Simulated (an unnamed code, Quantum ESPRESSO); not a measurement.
# LiH (Fm-3m): phonons by linear response, part 3 of 5

Aim: the phonon dispersion of LiH (Fm-3m), checked by a second program.

Quantum ESPRESSO 7.5; DFT LDA, scalar-relativistic, plane waves, PseudoDojo norm-conserving pseudopotentials.

So far, mean static dielectric tensor (ions relaxed, fixed cell): step 9 (modes with the sum rule) 14.4. The relaxed cell has a = 3.909 Å (conventional setting).

The database entry behind the starting cell differs from later determinations by our own check (the deuteride, about 0.2 % short), so it need not match the best structure at ambient conditions.

**10. Sum rules set otherwise: a sum rule for molecules or wires on a crystal**

This rule also removes rotations, which suits molecules and not a crystal; it is tried to see the harm.

Contents of dynmat.in:

```
&input
   fildyn = 'x.dyn1'
   asr = 'zero-dim'
   fileig = 'dynmat.eig'
   lperm = .true.
/
```

On the command line:

```sh
$ dynmat.x -in dynmat.in > dynmat.out
```

Numbers of over 12 decimals in the logs are rounded to 6 here.

What it wrote:

```text
[banner, memory and clock lines left out]
Program DYNMAT v.7.5

     Reading Dynamical Matrix from file x.dyn1
     ...Force constants read
     ...epsilon and Z* read
     Acoustic Sum Rule: || Z*(ASR) - Z*(orig)|| =    2.054175E+00
     Acoustic Sum Rule: ||dyn(ASR) - dyn(orig)||=    7.899938E-02
     A direction for q was not specified:TO-LO splitting will be absent

     Polarizability (A^3 units)
     multiply by 0.427980 for Clausius-Mossotti correction
         4.765786   -0.000000   -0.000000
        -0.000000    4.765786    0.000000
        -0.000000    0.000000    4.765786

     IR activities are in (D/A)^2/amu units

# mode   [cm-1]    [THz]      IR
    1     -0.00   -0.0000    0.0000
    2     -0.00   -0.0000    0.0000
    3      0.00    0.0000    0.0000
    4      0.00    0.0000    0.0000
    5      0.00    0.0000    0.0000
    6    647.51   19.4119   27.6517

Electronic dielectric permittivity tensor (relative, adimensional)
         5.009672   -0.000000   -0.000000
        -0.000000    5.009672    0.000000
        -0.000000    0.000000    5.009672

 ... with zone-center polar mode contributions
         8.148896   -3.139224   -3.139224
        -3.139224    8.148896    3.139224
        -3.139224    3.139224    8.148896
```

The run ended normally, but on settings that are not sound.

The fault: a sum rule for molecules or wires on a crystal; 2 optical modes are projected out to zero frequency, as if they were rotations, and the static dielectric tensor is spoilt.

For a crystal the rule has to be 'simple' or 'crystal'.

Zone-centre frequencies as printed; negative means imaginary. Modes:

| mode | frequency (cm⁻¹) |
| --- | --- |
| 1 | 0 |
| 2 | 0 |
| 3 | 0 |
| 4 | 0 |
| 5 | 0 |
| 6 | 647.5 |

**11. Sum rules set otherwise (asr crystal)**

The rule can be imposed in more than one way; the choices should agree where the raw error is small.

Contents of dynmat.in:

```
&input
   fildyn = 'x.dyn1'
   asr = 'crystal'
   fileig = 'dynmat.eig'
   lperm = .true.
/
```

On the command line:

```sh
$ dynmat.x -in dynmat.in > dynmat.out
```

What it wrote:

```text
[banner, memory and clock lines left out]
Program DYNMAT v.7.5

     Reading Dynamical Matrix from file x.dyn1
     ...Force constants read
     ...epsilon and Z* read
     Acoustic Sum Rule: || Z*(ASR) - Z*(orig)|| =    9.193184E-04
     Acoustic Sum Rule: ||dyn(ASR) - dyn(orig)||=    2.855035E-06
     A direction for q was not specified:TO-LO splitting will be absent

     Polarizability (A^3 units)
     multiply by 0.427980 for Clausius-Mossotti correction
         4.765786   -0.000000   -0.000000
        -0.000000    4.765786    0.000000
        -0.000000    0.000000    4.765786

     IR activities are in (D/A)^2/amu units

# mode   [cm-1]    [THz]      IR
    1     -0.00   -0.0000    0.0000
    2      0.00    0.0000    0.0000
    3      0.00    0.0000    0.0000
    4    647.51   19.4119   27.6517
    5    647.51   19.4119   27.6517
    6    647.51   19.4119   27.6517

Electronic dielectric permittivity tensor (relative, adimensional)
         5.009672   -0.000000   -0.000000
        -0.000000    5.009672    0.000000
        -0.000000    0.000000    5.009672

 ... with zone-center polar mode contributions
        14.427345   -0.000000   -0.000000
        -0.000000   14.427345    0.000000
        -0.000000    0.000000   14.427345
```

Zone-centre frequencies as printed; negative means imaginary. Modes:

| mode | frequency (cm⁻¹) |
| --- | --- |
| 1 | 0 |
| 2 | 0 |
| 3 | 0 |
| 4 | 647.5 |
| 5 | 647.5 |
| 6 | 647.5 |

Against the first rule no mode moves by more than 0.1 cm⁻¹.

**12. Modes along a direction of q (1 0 0)**

A longitudinal polar mode sets up a macroscopic field that stiffens it; the term hangs on the direction from which q goes to zero.

Contents of dynmat.in:

```
&input
   fildyn = 'x.dyn1'
   asr = 'simple'
   fileig = 'dynmat.eig'
   q(1) = 1.0
   q(2) = 0.0
   q(3) = 0.0
/
```

On the command line:

```sh
$ dynmat.x -in dynmat.in > dynmat.out
```

What it wrote:

```text
[banner, memory and clock lines left out]
Program DYNMAT v.7.5

     Reading Dynamical Matrix from file x.dyn1
     ...Force constants read
     ...epsilon and Z* read

     Polarizability (A^3 units)
     multiply by 0.427980 for Clausius-Mossotti correction
         4.765786   -0.000000   -0.000000
        -0.000000    4.765786    0.000000
        -0.000000    0.000000    4.765786

     IR activities are in (D/A)^2/amu units

# mode   [cm-1]    [THz]      IR
    1     -0.00   -0.0000    0.0000
    2     -0.00   -0.0000    0.0000
    3      0.00    0.0000    0.0000
    4    647.51   19.4118   27.6517
    5    647.51   19.4118   27.6517
    6   1098.84   32.9425   27.6517
```

Numbers from this step:

```
highest mode moved by the LO-TO term : 1099 cm⁻¹
```

Zone-centre frequencies as printed; negative means imaginary. Modes:

| mode | frequency (cm⁻¹) |
| --- | --- |
| 1 | 0 |
| 2 | 0 |
| 3 | 0 |
| 4 | 647.5 |
| 5 | 647.5 |
| 6 | 1099 |

The field moves one mode, from 648 to 1099 cm⁻¹; the others stay.

**13. The dispersion under another sum rule (asr crystal)**

The sum rule corrects the force constants themselves, so it can shift branches at any wavevector, low ones most.

Contents of matdyn.in:

```
&input
   asr = 'crystal'
   flfrc = 'x.fc'
   flfrq = 'x.freq'
   flvec = 'x.modes'
   q_in_band_form = .true.
   q_in_cryst_coord = .true.
/
8
  0.0000000   0.0000000   0.0000000   8  ! GAMMA
 -0.0000000   0.5000000   0.5000000   8  ! X
 -0.0000000   0.6250000   0.3750000   1  ! U
 -0.3750000   0.3750000   0.0000000   8  ! K
  0.0000000   0.0000000   0.0000000   8  ! GAMMA
  0.0000000   0.5000000   0.0000000   8  ! L
 -0.2500000   0.5000000   0.2500000   8  ! W
 -0.0000000   0.5000000   0.5000000   1  ! X
```

On the command line:

```sh
$ matdyn.x -in matdyn.in > matdyn.out
```

What it wrote:

```text
[banner, memory and clock lines left out]
Program MATDYN v.7.5

 mass for atomic type   1 not given; uses mass from file x.fc
 mass for atomic type   2 not given; uses mass from file x.fc
 Norm of the difference between old and new effective charges:    9.43e-18

 Norm of the difference between old and new force-constants:   3.56879e-07
```

At the labelled points the branches move by no more than 0.2 cm⁻¹.

**14. A changed mass**

Force constants don't depend on the masses, so an isotope effect costs no new response.

Contents of matdyn.in:

```
&input
   asr = 'simple'
   flfrc = 'x.fc'
   flfrq = 'x.freq'
   flvec = 'x.modes'
   q_in_band_form = .true.
   q_in_cryst_coord = .true.
   amass(1) = 6.94
   amass(2) = 2.016
/
8
  0.0000000   0.0000000   0.0000000   8  ! GAMMA
 -0.0000000   0.5000000   0.5000000   8  ! X
 -0.0000000   0.6250000   0.3750000   1  ! U
 -0.3750000   0.3750000   0.0000000   8  ! K
  0.0000000   0.0000000   0.0000000   8  ! GAMMA
  0.0000000   0.5000000   0.0000000   8  ! L
 -0.2500000   0.5000000   0.2500000   8  ! W
 -0.0000000   0.5000000   0.5000000   1  ! X
```

On the command line:

```sh
$ matdyn.x -in matdyn.in > matdyn.out
```

What it wrote:

```text
[banner, memory and clock lines left out]
Program MATDYN v.7.5
```

Matdyn.x, sum rule simple. The phonon branches at the labelled points (cm⁻¹):

| point | branch 1 | branch 2 | branch 3 | branch 4 | branch 5 | branch 6 |
| --- | --- | --- | --- | --- | --- | --- |
| Γ | 0 | 0 | 0 | 486 | 486 | 825 |
| X | 334 | 334 | 450 | 614 | 614 | 741 |
| U | 332 | 411 | 423 | 609 | 681 | 704 |
| jump to K | 332 | 411 | 423 | 609 | 681 | 704 |
| Γ | 0 | 0 | 0 | 486 | 486 | 825 |
| L | 299 | 299 | 540 | 590 | 590 | 762 |
| W | 374 | 402 | 402 | 646 | 679 | 679 |
| X | 334 | 334 | 450 | 614 | 614 | 741 |

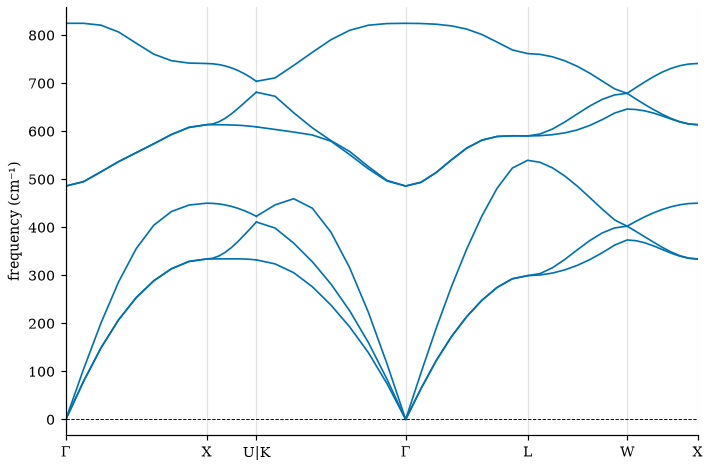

Phonon branches along the path.

The top of the path falls from 1104 to 825 cm⁻¹, a ratio of 0.75; a mode of that atom alone would give 0.71.

[end of part 3 of 5]

[Host names and launcher messages were left out of these logs when they were recorded.]

[Logs are printed without paths, hosts, clocks, repeated set-up lines and the standing remarks that a program may print on its own settings, such as how far it seeks lower states.]

[Hosts, paths, dates, database ids (printed as entryN), source tags and the programs' standing remarks are cut or masked in the printed files.]
